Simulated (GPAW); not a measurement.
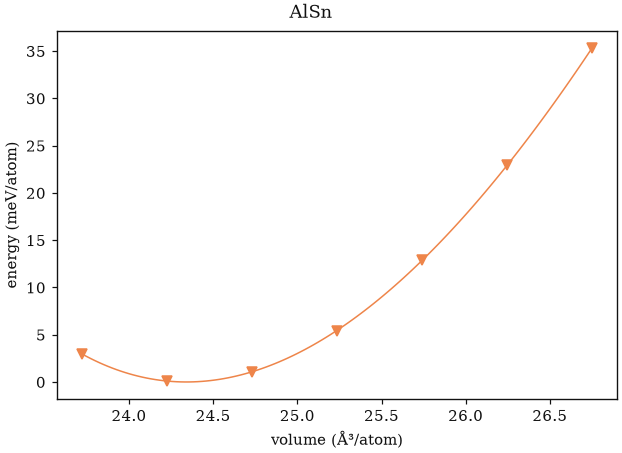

Plotted: energy against volume for AlSn, space group P-6m2 (No. 187).

Structure:
```yaml
crystal:
  lattice:
    - [4.19811, 0.00000, 0.00000]
    - [-2.09905, 3.63567, 0.00000]
    - [0.00000, 0.00000, 3.30685]
  atoms:
    - { symbol: Sn, position: [0.33333, 0.66667, 0.50000] }
    - { symbol: Al, position: [0.00000, 0.00000, 0.00000] }
```

Computed with GPAW 26.7.0: PAW DFT in plane waves, on a grid or in atomic orbitals, no spin polarisation; energies at scaled volumes of the given cell, shape and fractions fixed, counted from the fit's minimum, third-order Birch-Murnaghan fit. Level: PBEsol.

k mesh 7×7×8; occupations Fermi–Dirac; smearing width 0.05 eV; potentials PAW data sets made by gpaw setup for the functional; wave cutoff 600 eV; program settings basis pw.

From this curve and the settings, what does the calculation give for the pressure at the same points?

The pressure falls from 1.54 GPa at volume 23.72 Å³/atom to −4.28 GPa at 26.75 Å³/atom, and changes sign near 24.34 Å³/atom.

```
volume (Å³/atom)  pressure (GPa)
           23.72            1.54
           24.23            0.26
           24.73           -0.88
           25.24           -1.90
           25.74           -2.81
           26.25           -3.60
           26.75           -4.28
```

Keep in mind: shape and atomic fractions are frozen while scaling, which makes layered, chain and framework solids too stiff.

Timing: the PBEsol equation of state behind this (2 atoms in its input) needed 99 s of wall time on one thread of Arm Neoverse V2. The host was shared with other jobs, which can slow a run.
